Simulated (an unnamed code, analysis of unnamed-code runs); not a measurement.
## V_B in MgB2C2 (Pnnm), charge 0

Aim: the structure, spin and electronic states of V_B in MgB2C2 (Pnnm) with charge 0. The model is a cell of 60 host atoms with 1 B taken out.

Program: the unnamed code. Level of theory: plane-wave PAW DFT, PBEsol; relaxation and single points of a defect supercell. Results are calculated unless marked as measured.

## (1) The structure

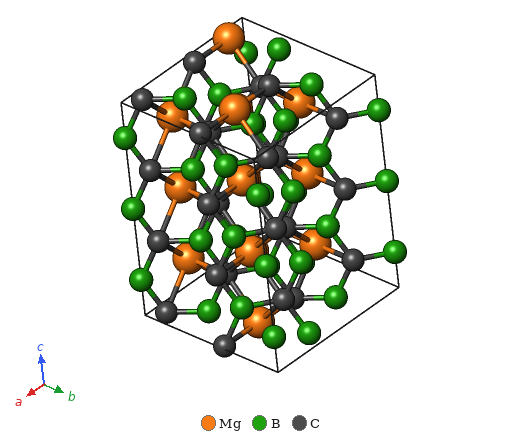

Start, viewed from a free direction; magnesium orange, boron green, carbon dark grey. Bonds to atoms that aren't drawn are left out. Some periodic images of atoms are drawn too.

The cell holds 59 atoms: 12 Mg, 23 B and 24 C. Its edges and angles: a = 8.528 Å, b = 8.528 Å, c = 8.298 Å, α = 90.0°, β = 90.0°, γ = 65.6°. It derives from MgB2C2 (space group Pnnm). Nearest the centre at fractional (0.307, 0.423, 0.500): C34 at 1.57 Å, C56 at 1.59 Å, C36 at 1.59 Å, Mg21 at 2.42 Å, Mg43 at 2.44 Å, Mg24 at 2.44 Å, B51 at 2.71 Å, B31 at 2.71 Å.

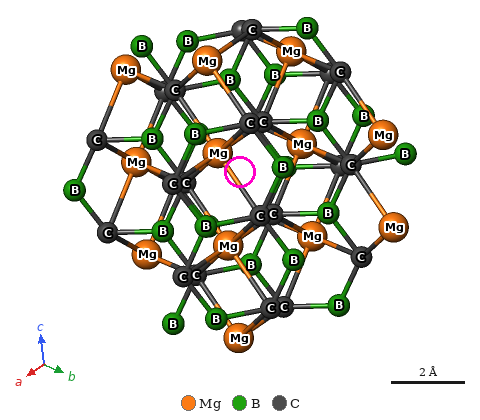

The atoms within 5 Å of the centre. A ring marks the centre wherever it is empty.

Known beforehand: the electronic dielectric constant, (10.49, 6.47, 9.36), and the static one, (15.97, 10.30, 13.23), from a response run on this crystal (DFPT, PBEsol) at that run's own cell.

The cell's shortest repeat is 8.3 Å.

Spin is on, and the cell's moment is fixed at 1 μB.

## (2) Geometry, PBEsol

Each atom starts 0.05 Å or so off its site in a random direction: a symmetric start keeps its symmetry, and would miss off-centre moves and Jahn–Teller distortions. Forces are taken at the zone centre alone. The electron count is odd, so at least one spin is unpaired; this run locks the moment at 1 μB.

Contents of q0_M1.relax_smeared/input.yaml:

```yaml
crystal:
  lattice:
    - [4.61713647, 7.17054466, 0.0]
    - [-4.61713647, 7.17054466, 0.0]
    - [0.0, 0.0, 8.29776874]
  atoms:
    - { symbol: Mg, position: [0.0, 0.5, 0.16666667] }
    - { symbol: Mg, position: [0.5, 0.0, 0.16666667] }
    - { symbol: Mg, position: [0.0, 0.0, 0.0] }
    - { symbol: Mg, position: [0.5, 0.5, 0.0] }
    - { symbol: B, position: [0.30686821, 0.42273103, 0.16666667] }
    - { symbol: B, position: [0.80686821, 0.92273103, 0.16666667] }
    - { symbol: B, position: [0.19313179, 0.07726897, 0.16666667] }
    - { symbol: B, position: [0.69313179, 0.57726897, 0.16666667] }
    - { symbol: B, position: [0.42273103, 0.80686821, 0.0] }
    - { symbol: B, position: [0.92273103, 0.30686821, 0.0] }
    - { symbol: B, position: [0.07726897, 0.69313179, 0.0] }
    - { symbol: B, position: [0.57726897, 0.19313179, 0.0] }
    - { symbol: C, position: [0.002565, 0.21825059, 0.16666667] }
    - { symbol: C, position: [0.502565, 0.71825059, 0.16666667] }
    - { symbol: C, position: [0.497435, 0.28174941, 0.16666667] }
    - { symbol: C, position: [0.997435, 0.78174941, 0.16666667] }
    - { symbol: C, position: [0.21825059, 0.502565, 0.0] }
    - { symbol: C, position: [0.71825059, 0.002565, 0.0] }
    - { symbol: C, position: [0.28174941, 0.997435, 0.0] }
    - { symbol: C, position: [0.78174941, 0.497435, 0.0] }
    - { symbol: Mg, position: [0.0, 0.5, 0.5] }
    - { symbol: Mg, position: [0.5, 0.0, 0.5] }
    - { symbol: Mg, position: [0.0, 0.0, 0.33333333] }
    - { symbol: Mg, position: [0.5, 0.5, 0.33333333] }
    - { symbol: B, position: [0.80686821, 0.92273103, 0.5] }
    - { symbol: B, position: [0.19313179, 0.07726897, 0.5] }
    - { symbol: B, position: [0.69313179, 0.57726897, 0.5] }
    - { symbol: B, position: [0.42273103, 0.80686821, 0.33333333] }
    - { symbol: B, position: [0.92273103, 0.30686821, 0.33333333] }
    - { symbol: B, position: [0.07726897, 0.69313179, 0.33333333] }
    - { symbol: B, position: [0.57726897, 0.19313179, 0.33333333] }
    - { symbol: C, position: [0.002565, 0.21825059, 0.5] }
    - { symbol: C, position: [0.502565, 0.71825059, 0.5] }
    - { symbol: C, position: [0.497435, 0.28174941, 0.5] }
    - { symbol: C, position: [0.997435, 0.78174941, 0.5] }
    - { symbol: C, position: [0.21825059, 0.502565, 0.33333333] }
    - { symbol: C, position: [0.71825059, 0.002565, 0.33333333] }
    - { symbol: C, position: [0.28174941, 0.997435, 0.33333333] }
    - { symbol: C, position: [0.78174941, 0.497435, 0.33333333] }
    - { symbol: Mg, position: [0.0, 0.5, 0.83333333] }
    - { symbol: Mg, position: [0.5, 0.0, 0.83333333] }
    - { symbol: Mg, position: [0.0, 0.0, 0.66666667] }
    - { symbol: Mg, position: [0.5, 0.5, 0.66666667] }
    - { symbol: B, position: [0.30686821, 0.42273103, 0.83333333] }
    - { symbol: B, position: [0.80686821, 0.92273103, 0.83333333] }
    - { symbol: B, position: [0.19313179, 0.07726897, 0.83333333] }
    - { symbol: B, position: [0.69313179, 0.57726897, 0.83333333] }
    - { symbol: B, position: [0.42273103, 0.80686821, 0.66666667] }
    - { symbol: B, position: [0.92273103, 0.30686821, 0.66666667] }
    - { symbol: B, position: [0.07726897, 0.69313179, 0.66666667] }
    - { symbol: B, position: [0.57726897, 0.19313179, 0.66666667] }
    - { symbol: C, position: [0.002565, 0.21825059, 0.83333333] }
    - { symbol: C, position: [0.502565, 0.71825059, 0.83333333] }
    - { symbol: C, position: [0.497435, 0.28174941, 0.83333333] }
    - { symbol: C, position: [0.997435, 0.78174941, 0.83333333] }
    - { symbol: C, position: [0.21825059, 0.502565, 0.66666667] }
    - { symbol: C, position: [0.71825059, 0.002565, 0.66666667] }
    - { symbol: C, position: [0.28174941, 0.997435, 0.66666667] }
    - { symbol: C, position: [0.78174941, 0.497435, 0.66666667] }
  host:
    repeats: [1, 1, 3]
    atoms:
      - { symbol: Mg, position: [0.0, 0.5, 0.5] }
      - { symbol: Mg, position: [0.5, 0.0, 0.5] }
      # ... 18 more atoms of the perfect host
basis:
  ecutwfc: 420
  xc_grid: 2
hamiltonian:
  xc: pbesol
  pseudopotentials: { kind: paw, paw: { folder: soft_1 }, xc_functional: pbe }
kpoints:
  mp_grid: { grid: [1, 1, 1] }
magnetization:
  spin_polarized: true
  initial_magnetization: 1
  spin_locking: { lock_magnetization: hard }
scf:
  occupations: { method: fermi_dirac, width: 0.01 }
  max_iter: 100
output:
  forces: true
  charged_corrections:
    epsilon: [10.49, 6.47, 9.36]
    static_epsilon: [15.97, 10.3, 13.23]
    defect_position: [0.306868, 0.422731, 0.5]
relax:
  f_tol: 0.01
  max_steps: 80
  random_displacement: { amplitude: 0.05, seed: 4823 }
checkpoint:
  write: "../q0_M1.relax_smeared.run"
  compress: false
  write_wavefunctions: true
  write_every: 100000
```

On the command line:

```sh
$ dft run input.yaml --threads 4 --pin off --max-ram 7536MiB --backend cpu --events-out ev --progress --plain --runs-dir out
```

Numbers of over 12 decimals in the logs are rounded to 6 here.

Log:

```text
[... repeated set-up lines and file paths are left out, and long positions are rounded to six places ...]
Engine: dft, aarch64-unknown-linux-gnu
Pseudopotentials: kind: paw
Pseudopotential: Mg, paw, valence charge 10, recommended cutoff 420 eV (normal), soft_1/Mg.paw
Pseudopotential: B, paw, valence charge 3, recommended cutoff 420 eV (normal), soft_1/B.paw
Pseudopotential: C, paw, valence charge 4, recommended cutoff 420 eV (normal), soft_1/C.paw
Functional definition: PBEsol
  exchange = pbesol_x
  correlation = pbesol_c
Crystal: 59 atoms, lattice volume = 549.435 Å³
Basis set: ecut = 420 eV, 10723 PW (Γ), exchange–correlation on 120×120×120 points (8 copies of the dense FFT grid, shifted against one another)
Bands: 202, of which v1, the nominal top of the filled ones, is band 143 counted from 1 (142 counted from 0)
Symmetry: 1 space group operations
k-points: 1
Non-local potential: Mg, projectors of the file, l = 0: 3, l = 1: 2, l = 2: 1
Non-local potential: B, projectors of the file, l = 0: 2, l = 1: 2, l = 2: 1
Non-local potential: C, projectors of the file, l = 0: 2, l = 1: 2, l = 2: 1
PAW form: soft (Blöchl's): semilocal exchange-correlation on the pseudo side does not see the compensation charge
PAW frozen core: Mg, regenerated for the run's functional, and the local potential with it (the file was generated under x = pbe(κ = 0.804, μ = 0.219515), c = pbe(β = 0.066725))
PAW frozen core: B, regenerated for the run's functional, and the local potential with it (the file was generated under x = pbe(κ = 0.804, μ = 0.219515), c = pbe(β = 0.066725))
PAW frozen core: C, regenerated for the run's functional, and the local potential with it (the file was generated under x = pbe(κ = 0.804, μ = 0.219515), c = pbe(β = 0.066725))
PAW one-centre angular grid: Mg, 110 points (default); XC on 64 Gauss nodes
PAW one-centre angular grid: B, 110 points (default); XC on 64 Gauss nodes
PAW one-centre angular grid: C, 110 points (default); XC on 64 Gauss nodes
Initial density: superposition of atomic densities (chi_scale 0.1, normalization cell, long waves kept (reshape's long-wave potential 0.02 eV rms))
Starting moments: Σ|m| = 1 μB on 59 of 59 sites
Initial wavefunctions: pseudopotential atomic-orbital guess
Functional: x = pbesol(κ = 0.804, μ = 0.123457), c = pbesol(β = 0.046)
SCF iter   1: F=—  HF=-32404.346530 eV  |F-HF|=—  |Δ(HF+E_count)|=         —  Δρ=5.35e-2 (↑5.25e-2 ↓5.35e-2)  dr2=7.47e1  dr2_m=1.29e-1  M=1.000 μB ∫|m|=1.007 μB  β_m=0.30  ethr=3.10e-3  ⟨swp⟩=6.0  Hψ=1702  notcnv=0  defer=42
preconditioner: auto → Resta (q_TF=auto, 2.446 Å⁻¹)  ε∞=3.9  [insulator: Δε(μ)=0.458 eV  Ē_g=12.883 eV  σ=0.010 eV  W_gap=1.00  n_scr=148 (ndim 8)  ℏωp=21.8 eV  f_vac=0.000  D(μ)=0.00/eV (n_scr^D=0)  ε∞_Penn≈3.9]
spin=Collinear: Resta preconditioning applied to the charge; magnetization (m = ρ↑ − ρ↓) channel mixes plain (no charge-response kernel on spin).
SCF iter   2: F=—  HF=-32389.766126 eV  |F-HF|=—  |Δ(HF+E_count)|=    1.46e1  Δρ=3.46e-2 (↑3.40e-2 ↓3.46e-2)  dr2=3.07e1  dr2_m=6.81e-2  M=1.000 μB ∫|m|=1.019 μB  β_m=0.55  ethr=3.10e-3  ⟨swp⟩=2.0  Hψ=650  notcnv=0  defer=108
SCF iter   3: F=—  HF=-32379.447274 eV  |F-HF|=—  |Δ(HF+E_count)|=    1.03e1  Δρ=8.12e-3 (↑8.12e-3 ↓7.29e-3)  dr2=1.79e0  dr2_m=7.96e-3  M=1.000 μB ∫|m|=1.092 μB  β_m=0.62  ethr=3.10e-3  ⟨swp⟩=3.5  Hψ=504  notcnv=0  defer=108
SCF iter   4: F=—  HF=-32379.180020 eV  |F-HF|=—  |Δ(HF+E_count)|=   2.67e-1  Δρ=6.28e-3 (↑6.28e-3 ↓4.12e-3)  dr2=1.14e0  dr2_m=9.95e-3  M=1.000 μB ∫|m|=1.130 μB  β_m=0.52  ethr=6.27e-4  ⟨swp⟩=3.5  Hψ=638  notcnv=0  defer=108
SCF iter   5: F=—  HF=-32379.044656 eV  |F-HF|=—  |Δ(HF+E_count)|=   1.35e-1  Δρ=1.53e-3 (↑1.50e-3 ↓1.53e-3)  dr2=6.14e-2  dr2_m=3.92e-4  M=1.000 μB ∫|m|=1.143 μB  β_m=0.72  ethr=3.99e-4  ⟨swp⟩=3.0  Hψ=422  notcnv=0  defer=108
SCF iter   6: F=—  HF=-32379.047799 eV  |F-HF|=—  |Δ(HF+E_count)|=   3.14e-3  Δρ=4.54e-4 (↑4.43e-4 ↓4.54e-4)  dr2=7.65e-3  dr2_m=2.59e-5  M=1.000 μB ∫|m|=1.159 μB  β_m=0.71  ethr=2.16e-5  ⟨swp⟩=2.0  Hψ=472  notcnv=0  defer=108
SCF iter   7: F=—  HF=-32379.048188 eV  |F-HF|=—  |Δ(HF+E_count)|=   3.89e-4  Δρ=1.72e-4 (↑1.72e-4 ↓1.64e-4)  dr2=7.11e-4  dr2_m=8.35e-6  M=1.000 μB ∫|m|=1.163 μB  β_m=0.80  ethr=2.68e-6  ⟨swp⟩=2.0  Hψ=493  notcnv=0  defer=108
SCF iter   8: F=—  HF=-32379.048722 eV  |F-HF|=—  |Δ(HF+E_count)|=   5.33e-4  Δρ=7.04e-5 (↑7.04e-5 ↓6.74e-5)  dr2=1.41e-4  dr2_m=1.82e-6  M=1.000 μB ∫|m|=1.163 μB  β_m=0.83  ethr=2.50e-7  ⟨swp⟩=2.0  Hψ=558  notcnv=0  defer=108
SCF iter   9: F=—  HF=-32379.048760 eV  |F-HF|=—  |Δ(HF+E_count)|=   3.82e-5  Δρ=4.07e-5 (↑4.07e-5 ↓3.37e-5)  dr2=6.52e-5  dr2_m=5.72e-7  M=1.000 μB ∫|m|=1.163 μB  β_m=0.73  ethr=4.94e-8  ⟨swp⟩=2.0  Hψ=481  notcnv=0  defer=108
SCF iter  10: F=—  HF=-32379.048753 eV  |F-HF|=—  |Δ(HF+E_count)|=   7.16e-6  Δρ=1.09e-5 (↑1.09e-5 ↓9.83e-6)  dr2=2.11e-6  dr2_m=2.08e-7  M=1.000 μB ∫|m|=1.163 μB  β_m=0.77  ethr=8.77e-10  ⟨swp⟩=3.0  Hψ=1150  notcnv=0
SCF iter  11: F=—  HF=-32379.048753 eV  |F-HF|=—  |Δ(HF+E_count)|=   8.19e-7  Δρ=6.65e-6 (↑6.65e-6 ↓3.87e-6)  dr2=5.64e-7  dr2_m=7.10e-8  M=1.000 μB ∫|m|=1.163 μB  β_m=0.74  ethr=7.42e-10  ⟨swp⟩=3.0  Hψ=884  notcnv=0
SCF iter  12: F=—  HF=-32379.048754 eV  |F-HF|=—  |Δ(HF+E_count)|=   9.26e-8  Δρ=3.89e-6 (↑3.89e-6 ↓2.36e-6)  dr2=9.64e-8  dr2_m=3.82e-8  M=1.000 μB ∫|m|=1.163 μB  β_m=0.86  ethr=1.98e-10  ⟨swp⟩=3.0  Hψ=780  notcnv=0
SCF iter  13: F=-32379.048754 eV  HF=-32379.048754 eV  |F-HF|=4.02e-8  |Δ(HF+E_count)|=   7.34e-8  Δρ=2.04e-6 (↑8.55e-7 ↓2.04e-6)  dr2=5.34e-8  dr2_m=5.74e-9  M=1.000 μB ∫|m|=1.163 μB  ethr=3.38e-11  ⟨swp⟩=3.0  Hψ=699  notcnv=0
SCF 1 converged in 13 iterations: F = -32379.048754 eV  dr2 = 5.34e-8
  greatest PAW one-centre occupation: 1.000 electrons in one spin orbital (limit 2), on the Mg atom at site 21 (counted from 0), in its partial waves of l = 0
relax step   1: F+E_penalty+E_count = -32379.04875362 eV  Δ(F+E_penalty+E_count) = +0.000e0 eV  max|allowed force component| = 2.572e0 eV/Å  Δτ_max = 0.0000 Å  (13 SCF iters, dr2 threshold 2.50e-6 eV, accepted)
[... the SCF cycles and remarks between the steps are left out from here to the last step ...]
relax step   2: F+E_penalty+E_count = -32380.70221012 eV  Δ(F+E_penalty+E_count) = -1.653e0 eV  max|allowed force component| = 1.391e0 eV/Å  Δτ_max = 0.1371 Å  (9 SCF iters, dr2 threshold 1.00e-4 eV, accepted)
relax step   3: F+E_penalty+E_count = -32381.18016662 eV  Δ(F+E_penalty+E_count) = -4.780e-1 eV  max|allowed force component| = 4.495e-1 eV/Å  Δτ_max = 0.1840 Å  (8 SCF iters, dr2 threshold 1.00e-4 eV, accepted)
relax step   4: F+E_penalty+E_count = -32381.08520959 eV  Δ(F+E_penalty+E_count) = +9.496e-2 eV  max|allowed force component| = 7.528e-1 eV/Å  Δτ_max = 0.0901 Å  (8 SCF iters, dr2 threshold 2.11e-5 eV, rejected (line search))
relax step   5: F+E_penalty+E_count = -32381.25432524 eV  Δ(F+E_penalty+E_count) = -7.416e-2 eV  max|allowed force component| = 4.790e-2 eV/Å  Δτ_max = 0.0388 Å  (11 SCF iters, accepted)
relax step   6: F+E_penalty+E_count = -32381.25620694 eV  Δ(F+E_penalty+E_count) = -1.882e-3 eV  max|allowed force component| = 3.022e-2 eV/Å  Δτ_max = 0.0104 Å  (7 SCF iters, dr2 threshold 1.43e-7 eV, accepted)
relax step   7: F+E_penalty+E_count = -32381.25211876 eV  Δ(F+E_penalty+E_count) = +4.088e-3 eV  max|allowed force component| = 1.386e-1 eV/Å  Δτ_max = 0.0274 Å  (10 SCF iters, rejected (line search))
relax step   8: F+E_penalty+E_count = -32381.25703711 eV  Δ(F+E_penalty+E_count) = -8.302e-4 eV  max|allowed force component| = 1.265e-2 eV/Å  Δτ_max = 0.0134 Å  (10 SCF iters, accepted)
relax step   9: F+E_penalty+E_count = -32381.25710841 eV  Δ(F+E_penalty+E_count) = -7.131e-5 eV  max|allowed force component| = 1.457e-2 eV/Å  Δτ_max = 0.0137 Å  (7 SCF iters, accepted)
SCF iter   1: F=—  HF=-32381.257009 eV  |F-HF|=—  |Δ(HF+E_count)|=         —  Δρ=1.15e-4 (↑1.12e-4 ↓1.15e-4)  dr2=2.26e-4  dr2_m=4.08e-7  M=1.000 μB ∫|m|=1.150 μB  β_m=0.30  ethr=5.96e-7  ⟨swp⟩=5.0  Hψ=859  notcnv=0  defer=111
SCF iter   2: F=—  HF=-32381.256987 eV  |F-HF|=—  |Δ(HF+E_count)|=   2.15e-5  Δρ=8.11e-5 (↑7.86e-5 ↓8.11e-5)  dr2=1.03e-4  dr2_m=1.94e-7  M=1.000 μB ∫|m|=1.150 μB  β_m=0.62  ethr=7.93e-8  ⟨swp⟩=1.0  Hψ=466  notcnv=0  defer=111
SCF iter   3: F=—  HF=-32381.256963 eV  |F-HF|=—  |Δ(HF+E_count)|=   2.44e-5  Δρ=1.95e-5 (↑1.95e-5 ↓1.53e-5)  dr2=1.14e-5  dr2_m=4.70e-8  M=1.000 μB ∫|m|=1.150 μB  β_m=0.54  ethr=3.61e-8  ⟨swp⟩=2.0  Hψ=511  notcnv=0  defer=111
SCF iter   4: F=—  HF=-32381.257150 eV  |F-HF|=—  |Δ(HF+E_count)|=   1.87e-4  Δρ=5.81e-6 (↑5.67e-6 ↓5.81e-6)  dr2=6.07e-7  dr2_m=1.47e-9  M=1.000 μB ∫|m|=1.150 μB  β_m=0.64  ethr=3.99e-9  ⟨swp⟩=2.0  Hψ=445  notcnv=0  defer=111
iter 5 did not close the SCF: its close was put off for a magnetic moment that had not settled (scf_convergence_deferred on its scf_iter line)
SCF iter   5: F=-32381.257150 eV  HF=-32381.257150 eV  |F-HF|=8.44e-9  |Δ(HF+E_count)|=   5.35e-8  Δρ=1.78e-6 (↑1.68e-6 ↓1.78e-6)  dr2=6.11e-8  dr2_m=6.91e-10  M=1.000 μB ∫|m|=1.150 μB  β_m=0.69  ethr=3.51e-11  ⟨swp⟩=4.0  Hψ=1188  notcnv=0
SCF iter   6: F=-32381.257150 eV  HF=-32381.257150 eV  |F-HF|=2.58e-9  |Δ(HF+E_count)|=   1.10e-8  Δρ=5.21e-7 (↑5.21e-7 ↓4.99e-7)  dr2=7.94e-9  dr2_m=9.31e-11  M=1.000 μB ∫|m|=1.150 μB  ethr=2.14e-11  ⟨swp⟩=2.0  Hψ=928  notcnv=0
SCF 10 converged in 6 iterations: F = -32381.257150 eV  dr2 = 7.94e-9
relax step  10: F+E_penalty+E_count = -32381.25714989 eV  Δ(F+E_penalty+E_count) = -4.147e-5 eV  max|allowed force component| = 3.263e-3 eV/Å  Δτ_max = 0.0050 Å  (6 SCF iters, accepted)
NSCF: frozen V_eff on 1 k-points
the band table was solved once a step of the walk had ended and its energy, with any forces and stress, was formed, with the checks that follow a solve (1817 applications of the Hamiltonian). They found nothing against the state; [...]
SCF converged after 6 iterations
Stability checked in part: among states of this total moment the steps that led to this state did not find it unstable. No probe was made; neither looks for a lower state of another moment (fixed_total_moment; see scf.lower_state_search)
Magnetization: 1.0000 μB (143.0000 up, 142.0000 down)
Absolute magnetization: 1.1520 μB (∫|ρ↑−ρ↓|, with the PAW one-centre terms)
Spin contamination: 0.0048 ħ² per cell (⟨S²⟩ above its minimum at these occupations)
Per-site moments (μB) at R_I (Å): [(0.000988752, 0.930130), (0.00043906, 0.954703), (0.000521979, 0.950954), [... 56 left out ...]
Free energy (F): -32381.257150 eV
Harris-Foulkes:  -32381.257150 eV  (|F-HF|=2.58e-9)
Internal energy: -32381.257150 eV  (E = F + TS)
E sigma→0 (E₀):  -32381.257150 eV
Fermi energy:    8.401736 (↑ 8.548784, ↓ 8.052294) eV
--- Per-component energies (eV) ---
  E_band       = -3712.417168
  E_kinetic    = 4100.456954
  E_local      = -23651.307677  (includes V_loc(G=0)·N_el)
  E_nonlocal   = 3092.013052
  E_hartree    = 8092.194667
  E_xc         = -2201.872551
  E_vxc        = -2701.812479  (∫ρ·V_xc dr)
  E_paw        = -7500.270081  (= ΣΔE_a)
  E_vpaw       = -736.155854  (= ΣTr[D̂ρ^β])
  E_aug_tail   = -0.001064  (compensation charges beyond the density's cutoff)
  E_ewald      = -14314.021561
  E_core_change = 1.551110  (= ΣΔE_core)
  E_smearing   = -0.000000  (= −TS)
  E_closure    = -0.000000  (closes the sum)
  Σ components = -32381.257150   (vs F -32381.257150, Δ=0.00e0)
--- Forces (eV/Å), atoms counted from 1 ---
  atom   1  Mg     0.00064143     0.00102477    -0.00046192
  atom   2  Mg    -0.00026474    -0.00037413     0.00005424
  [... 18 atoms left out ...]
  atom  21  Mg     0.00115208    -0.00082655     0.00083015
  [... 2 atoms left out ...]
  atom  24  Mg    -0.00205060     0.00169573    -0.00090230
  [... 5 atoms left out ...]
  atom  30  B      0.00011437    -0.00122040     0.00195965
  atom  31  B      0.00031475     0.00132939    -0.00188435
  [... 2 atoms left out ...]
  atom  34  C      0.00109534    -0.00172955     0.00090837
  [... 1 atom left out ...]
  atom  36  C     -0.00098811     0.00165051    -0.00086883
  [... 6 atoms left out ...]
  atom  43  Mg    -0.00251769     0.00073385     0.00045311
  [... 6 atoms left out ...]
  atom  50  B      0.00070283    -0.00111307    -0.00170414
  atom  51  B      0.00025468     0.00124466     0.00070218
  [... 4 atoms left out ...]
  atom  56  C     -0.00253769     0.00001429    -0.00054107
  [... 3 atoms left out ...]
  max |Σ_I F_I| component: 6.90e-6 eV/Å
--- Band table (eV) ---
  k-point 0 ↑: bands = ["-66.9753", "-66.9743", "-66.9712", "-66.9706", [... 194 left out ...] "16.6864", "16.7097", "16.8057", "16.8757"]
  k-point 0 ↓: bands = ["-66.9753", "-66.9742", "-66.9713", "-66.9705", [... 194 left out ...] "16.6995", "16.7268", "16.8244", "16.8895"]
--- Relaxed structure (10 steps of the walk, 8 accepted, 0 SCFs on fresh bases) ---
  F+E_penalty+E_count = -32381.25714989 eV   max|allowed force component| = 3.263e-3 eV/Å
  atoms:
    - { symbol: Mg, position: [-0.009911, 0.506437, 0.166747] }
    - { symbol: Mg, position: [0.501455, -0.002605, 0.168079] }
    [... 18 atoms left out ...]
    - { symbol: Mg, position: [0.036731, 0.472701, 0.500744] }
    [... 2 atoms left out ...]
    - { symbol: Mg, position: [0.484024, 0.503199, 0.340505] }
    [... 5 atoms left out ...]
    - { symbol: B, position: [0.076707, 0.695509, 0.335320] }
    - { symbol: B, position: [0.578505, 0.196151, 0.334206] }
    [... 2 atoms left out ...]
    - { symbol: C, position: [0.528333, 0.281317, 0.500751] }
    [... 1 atom left out ...]
    - { symbol: C, position: [0.208256, 0.512988, 0.315976] }
    [... 6 atoms left out ...]
    - { symbol: Mg, position: [0.484140, 0.503167, 0.661027] }
    [... 6 atoms left out ...]
    - { symbol: B, position: [0.076713, 0.695520, 0.666163] }
    - { symbol: B, position: [0.578512, 0.196151, 0.667298] }
    [... 4 atoms left out ...]
    - { symbol: C, position: [0.208301, 0.513018, 0.685515] }
    [... 3 atoms left out ...]
```

The job ended after 68 s (4 threads of Arm Neoverse V1, shared host; peak memory 0.96 GiB).

(Part 1 of 2 ends here.)

[Logs are printed without paths, hosts, clocks, repeated set-up lines and the standing remarks that a program may print on its own settings, such as how far it seeks lower states.]

[Hosts, paths, dates, database ids (printed as entryN), source tags and the programs' standing remarks are cut or masked in the printed files.]

[A defect's name tells the site on which it was built; relaxed atoms can leave that site.]

[For some hosts the program warned that the k-mesh of the response run may be too coarse for force constants and the static dielectric constant; such warnings are not shown here.]
